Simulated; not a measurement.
# Single-point calculation of ZnO$_{2}$

- system: ZnO$_{2}$ (R-3, 12 atoms in the cell)
- method: DFT PBEsol, scalar-relativistic, plane waves, PAW, no spin polarisation

The structure derives from a Materials Project entry. Figures and captions count atoms from 1; the log counts them from 0 in places.

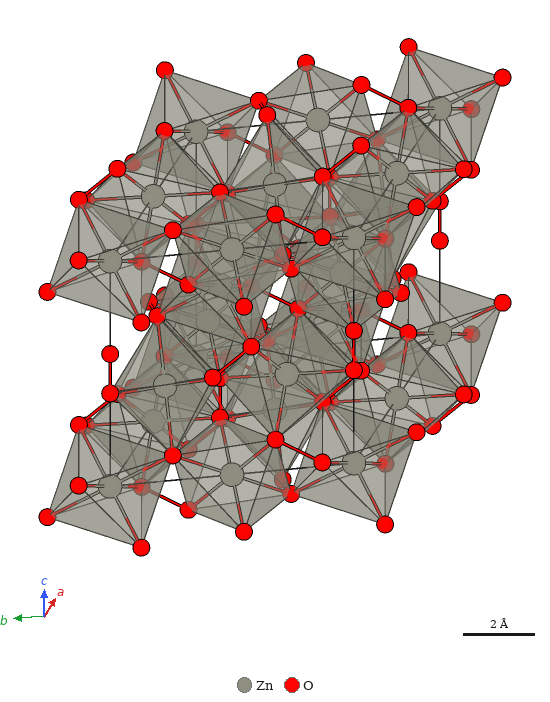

**Figure 1.** The structure (polyhedral view of the cell 3 times as large as that of the calculation, set on its symmetry axes, seen at an oblique angle; polyhedra are completed across the faces of the cell).

The input
```yaml
crystal:
  lattice:
    - [4.7680789561, -0.1702062294, -0.1702062294]
    - [-0.1702062294, 4.7680789561, -0.1702062294]
    - [-0.1702062294, -0.1702062294, 4.7680789561]
  atoms:
    - { symbol: Zn, position: [0.0, 0.5, 0.5] }
    - { symbol: Zn, position: [0.5, 0.5, 0.0] }
    - { symbol: Zn, position: [0.5, 0.0, 0.5] }
    - { symbol: Zn, position: [0.0, 0.0, 0.0] }
    - { symbol: O, position: [0.4124604578, 0.0875395422, 0.9124604578] }
    - { symbol: O, position: [0.0875395422, 0.9124604578, 0.4124604578] }
    - { symbol: O, position: [0.9124604578, 0.4124604578, 0.0875395422] }
    - { symbol: O, position: [0.5875395422, 0.5875395422, 0.5875395422] }
    - { symbol: O, position: [0.4124604578, 0.4124604578, 0.4124604578] }
    - { symbol: O, position: [0.0875395422, 0.5875395422, 0.9124604578] }
    - { symbol: O, position: [0.9124604578, 0.0875395422, 0.5875395422] }
    - { symbol: O, position: [0.5875395422, 0.9124604578, 0.0875395422] }
basis:
  ecutwfc: 520.0
kpoints:
  mp_grid: { grid: [6, 6, 6] }
hamiltonian:
  xc: pbesol
scf:
  occupations: { method: gaussian, width: 0.05 }
output:
  forces: true
  stress: true
  eigenvalues: true
  write_density: true
  write_potential: true
  elf: true
  volumetric_format: npy
```

Launched with:
```bash
dft run input.yaml --threads 4 --pin off --max-ram 8192MiB --backend cpu --events-out ev --progress --plain --runs-dir out
```

The program's output
```
Engine: dft, x86_64-unknown-linux-gnu
Pseudopotentials: kind: paw
Pseudopotential: Zn, paw, valence charge 12, recommended cutoff 420 eV (normal), Zn.paw
Pseudopotential: O, paw, valence charge 6, recommended cutoff 420 eV (normal), O.paw
Functional definition: PBEsol
  exchange = pbesol_x
  correlation = pbesol_c
Crystal: 12 atoms, lattice volume = 107.976 Å³
Basis set: ecut = 520 eV, 2883 PW (Γ), exchange–correlation on 72×72×72 points (8 copies of the dense FFT grid, shifted against one another)
Bands: 60, of which v1, the nominal top of the filled ones, is band 48 counted from 1 (47 counted from 0)
Symmetry: 6 space group operations
Space group: R-3 (ITA 148), of the structure as read, at distance tolerance 4.8e-5 Å
k-points: 40 of 216
Non-local potential: Zn, projectors of the file, l = 0: 2, l = 1: 2, l = 2: 3, l = 3: 1
Non-local potential: O, projectors of the file, l = 0: 2, l = 1: 2, l = 2: 1
PAW form: soft (Blöchl's): semilocal exchange-correlation on the pseudo side does not see the compensation charge
PAW frozen core: Zn, regenerated for the run's functional, and the local potential with it (the file was generated under x = pbe(κ = 0.804, μ = 0.2195149727645171), c = pbe(β = 0.06672455060314922))
PAW frozen core: O, regenerated for the run's functional, and the local potential with it (the file was generated under x = pbe(κ = 0.804, μ = 0.2195149727645171), c = pbe(β = 0.06672455060314922))
PAW one-centre angular grid: Zn, 590 points (default); XC on 64 Gauss nodes
PAW one-centre angular grid: O, 110 points (default); XC on 64 Gauss nodes
Initial density: superposition of atomic densities (neutral atoms: chi_scale 0, normalization atom), corrected by the library's trained network
Initial wavefunctions: pseudopotential atomic-orbital guess
Functional: x = pbesol(κ = 0.804, μ = 0.12345679012345678), c = pbesol(β = 0.046)
SCF iter   1: F=—  HF=-17598.684209 eV  |F-HF|=—  |Δ(HF+E_count)|=         —  Δρ=1.86e-2  dr2=3.02e-1  ethr=1.77e-3  ⟨swp⟩=6.8  Hψ=9917  notcnv=0  defer=11
preconditioner: auto → Resta (q_TF=auto, 2.675 Å⁻¹)  ε∞=7.3  [insulator: Δε(μ)=1.822 eV  Ē_g=13.981 eV  σ=0.050 eV  W_gap=1.00  n_scr=32 (ndim 8)  ℏωp=35.0 eV  f_vac=0.001  D(μ)=0.00/eV (n_scr^D=0)  ε∞_Penn≈7.3]
SCF iter   2: F=—  HF=-17598.607455 eV  |F-HF|=—  |Δ(HF+E_count)|=   7.68e-2  Δρ=6.92e-3  dr2=5.37e-2  ethr=3.14e-4  ⟨swp⟩=2.2  Hψ=3453  notcnv=0  defer=251
SCF iter   3: F=—  HF=-17598.592677 eV  |F-HF|=—  |Δ(HF+E_count)|=   1.48e-2  Δρ=1.55e-3  dr2=1.88e-3  ethr=5.60e-5  ⟨swp⟩=2.1  Hψ=4098  notcnv=0  defer=251
SCF iter   4: F=—  HF=-17598.592489 eV  |F-HF|=—  |Δ(HF+E_count)|=   1.88e-4  Δρ=5.83e-4  dr2=2.09e-4  ethr=1.96e-6  ⟨swp⟩=2.0  Hψ=3656  notcnv=0  defer=251
SCF iter   5: F=—  HF=-17598.592363 eV  |F-HF|=—  |Δ(HF+E_count)|=   1.26e-4  Δρ=1.97e-4  dr2=4.66e-5  ethr=2.17e-7  ⟨swp⟩=2.0  Hψ=3711  notcnv=0  defer=251
SCF iter   6: F=—  HF=-17598.592307 eV  |F-HF|=—  |Δ(HF+E_count)|=   5.65e-5  Δρ=5.53e-5  dr2=5.65e-6  ethr=4.86e-8  ⟨swp⟩=2.0  Hψ=3460  notcnv=0  defer=251
SCF iter   7: F=—  HF=-17598.592306 eV  |F-HF|=—  |Δ(HF+E_count)|=   9.96e-7  Δρ=2.47e-5  dr2=7.55e-7  ethr=5.88e-9  ⟨swp⟩=2.0  Hψ=3511  notcnv=0  defer=251
SCF iter   8: F=—  HF=-17598.592306 eV  |F-HF|=—  |Δ(HF+E_count)|=   1.14e-7  Δρ=2.45e-5  dr2=3.57e-7  ethr=7.86e-10  ⟨swp⟩=2.0  Hψ=3749  notcnv=0  defer=251
SCF iter   9: F=-17598.592306 eV  HF=-17598.592306 eV  |F-HF|=1.79e-9  |Δ(HF+E_count)|=   3.14e-7  Δρ=2.74e-6  dr2=9.86e-9  ethr=1.04e-10  ⟨swp⟩=12.7  Hψ=19364  notcnv=0
SCF 1 converged in 9 iterations: F = -17598.592306 eV  dr2 = 9.86e-9
  greatest PAW one-centre occupation: 0.994 electrons in one spin orbital (limit 2), on the Zn atom at site 0 (counted from 0), in its partial waves of l = 2
SCF converged after 9 iterations
Free energy (F): -17598.592306 eV
Harris-Foulkes:  -17598.592306 eV  (|F-HF|=1.79e-9)
Internal energy: -17598.592306 eV  (E = F + TS)
E sigma→0 (E₀):  -17598.592306 eV
Fermi energy:    11.179876 eV
--- Per-component energies (eV) ---
  E_band       = 239.903769
  E_kinetic    = 1922.894430
  E_local      = -8288.720763  (includes V_loc(G=0)·N_el)
  E_nonlocal   = 2884.710757
  E_hartree    = 3290.945007
  E_xc         = -1119.586136
  E_vxc        = -950.881391  (∫ρ·V_xc dr)
  E_paw        = -8405.543323  (= ΣΔE_a)
  E_vpaw       = -1909.990206  (= ΣTr[D̂ρ^β])
  E_aug_tail   = 0.006128  (compensation charges beyond the density's cutoff)
  E_ewald      = -7886.770131
  E_core_change = 3.471723  (= ΣΔE_core)
  E_smearing   = -0.000000  (= −TS)
  E_closure    = -0.000000  (closes the sum)
  Σ components = -17598.592306   (vs F -17598.592306, Δ=0.00e0)
--- Forces (eV/Å), atoms counted from 1 ---
  atom   1  Zn     0.00000000    -0.00000000    -0.00000000
  atom   2  Zn     0.00000000     0.00000000    -0.00000000
  atom   3  Zn     0.00000000    -0.00000000     0.00000000
  atom   4  Zn     0.00000000     0.00000000     0.00000000
  atom   5  O     -0.02547710    -0.75619106     0.01490570
  atom   6  O     -0.75619106     0.01490570    -0.02547710
  atom   7  O      0.01490570    -0.02547710    -0.75619106
  atom   8  O      2.53446340     2.53446340     2.53446340
  atom   9  O     -2.53446340    -2.53446340    -2.53446340
  atom  10  O     -0.01490570     0.02547710     0.75619106
  atom  11  O      0.75619106    -0.01490570     0.02547710
  atom  12  O      0.02547710     0.75619106    -0.01490570
  max |Σ_I F_I| component: 3.83e-16 eV/Å
--- Stress (GPa, compression-positive) ---
       13.741169       9.091607       9.091606
        9.091606      13.741169       9.091607
        9.091607       9.091606      13.741169
  P = ⅓ Tr σ = 13.7412 GPa (137.412 kbar)
--- Band table (eV; the first three rows and the last of 40) ---
  k-point 0: bands = ["-13.9066", "-12.8341", "-12.2153", "-12.2153", "-6.5187", "-6.5187", "-6.3157", "-5.0170", "1.5091", "1.5091", "1.6052", "1.8679", "2.5152", "2.5152", "2.8336", "3.5144", "3.5144", "3.6372", "3.6395", "3.6395", "3.8091", "3.8091", "4.3412", "4.4483", "4.4483", "4.4785", "4.4803", "4.4803", "4.5759", "4.5759", "4.6526", "4.7051", "4.7051", "4.7698", "4.7698", "4.7971", "4.9957", "5.1456", "5.1862", "5.1862", "6.6131", "6.8795", "6.8795", "9.7069", "9.7069", "9.7525", "10.2831", "10.2831", "12.8586", "12.8586", "12.9709", "13.3015", "15.9073", "17.2298", "17.5889", "17.5889", "20.0935", "20.0935", "20.6308", "21.2060"]
  k-point 1: bands = ["-13.8831", "-12.8113", "-12.2555", "-12.2056", "-6.5356", "-6.5195", "-6.3436", "-5.0405", "1.4216", "1.4660", "1.5438", "1.8000", "2.4787", "2.5785", "2.8128", "3.1484", "3.3808", "3.5285", "3.7059", "3.7256", "3.7443", "3.9358", "4.0584", "4.2953", "4.4141", "4.4629", "4.4818", "4.6386", "4.6595", "4.7203", "4.7465", "4.7698", "4.7772", "4.8088", "4.8342", "4.9805", "5.1263", "5.2678", "5.3515", "5.5484", "6.6523", "6.9689", "7.0810", "9.5074", "9.5889", "9.7113", "10.0190", "10.2596", "12.4333", "12.8031", "12.9502", "13.8589", "15.9164", "17.1073", "17.4699", "17.5470", "19.9601", "20.1031", "20.4234", "20.6948"]
  k-point 2: bands = ["-13.8343", "-12.7508", "-12.3527", "-12.1859", "-6.5717", "-6.5125", "-6.4049", "-5.0851", "1.1872", "1.2713", "1.5449", "1.7016", "2.4011", "2.6861", "2.8048", "2.9557", "3.2338", "3.4115", "3.5867", "3.6409", "3.7847", "3.9716", "4.0661", "4.1804", "4.4215", "4.4682", "4.5014", "4.6324", "4.6530", "4.7538", "4.7701", "4.8140", "4.8638", "4.9111", "5.0084", "5.0593", "5.3637", "5.4446", "5.8179", "6.4166", "6.6393", "7.5020", "7.6919", "8.8158", "9.1527", "9.4516", "9.6952", "10.2082", "12.1945", "12.6288", "12.9120", "14.4468", "15.9051", "16.8188", "17.2166", "17.4412", "19.4224", "19.9816", "20.2594", "20.5326"]
  k-point 39: bands = ["-13.7362", "-12.4271", "-12.4271", "-12.2355", "-6.8021", "-6.8021", "-6.7434", "-5.3688", "1.3468", "1.4597", "1.4597", "1.7394", "2.3783", "2.4755", "2.4755", "2.5733", "2.6137", "2.6137", "2.8045", "2.8045", "4.5056", "4.5056", "4.5507", "4.5553", "4.5553", "4.6589", "4.6810", "4.6810", "4.7361", "4.8078", "4.8078", "4.8558", "5.8254", "5.8254", "5.8512", "6.0384", "7.0334", "7.0334", "7.1137", "7.1771", "7.1771", "7.4243", "7.4853", "7.4853", "7.6380", "7.6380", "8.4920", "8.4920", "13.1505", "13.1505", "13.3305", "15.9663", "16.2481", "16.9575", "16.9889", "16.9889", "17.1617", "17.4693", "17.4693", "17.6867"]
```

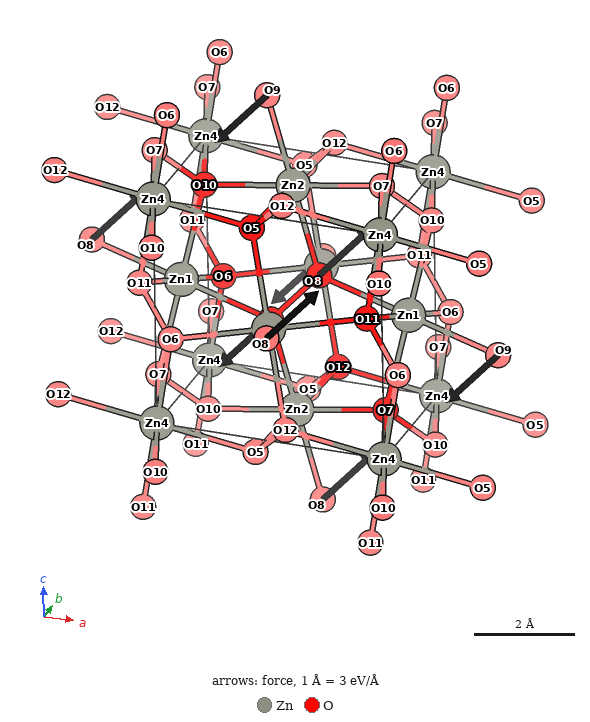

**Figure 2.** Forces on the atoms as black arrows (ball-and-stick view of the cell of the calculation, seen slightly off an axis; neighbours outside the cell are drawn fainter; atoms are numbered from 1 in the order of the input). The largest act on O8, O9 (4.39 eV/Å). The geometry is not a stationary point of this energy.

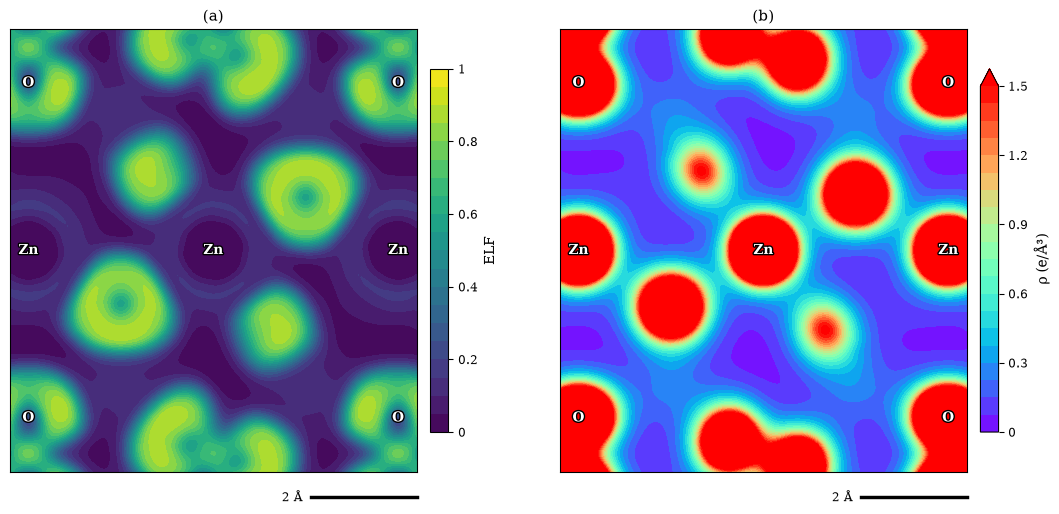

**Figure 3.** (a) ELF; (b) valence electron density on the (010) plane of the conventional cell. The section cuts through Zn and O sites. Away from the nuclei the density in this plane falls to 0.05 e/Å³ at its lowest. Core electrons are frozen (PAW), so the fields are smoothed inside the atomic spheres.

Key numbers

```json
{"quantity": "outcome", "value": "converged"}
{"quantity": "space group (tolerance 0.01 Å)", "value": "R-3 (148)"}
{"quantity": "electrons treated", "value": "96"}
{"quantity": "free energy", "value": "−17598.5923 eV"}
{"quantity": "Fermi energy", "value": "11.180 eV"}
{"quantity": "gap on the k-point mesh", "value": "1.80 eV"}
{"quantity": "pressure", "value": "13.74 GPa"}
{"quantity": "largest force (length of the vector)", "value": "4.390 eV/Å"}
{"quantity": "hardware", "value": "4 threads of Intel Xeon @ 2.50GHz (Skylake/Cascade Lake), 32 GiB of memory available, shared host"}
{"quantity": "wall time", "value": "7.5 s (CPU time 28 s)"}
{"quantity": "peak memory", "value": "0.73 GiB"}
```

Remarks

The cell is under a pressure of 13.7 GPa at this level, so it is not at its equilibrium volume.
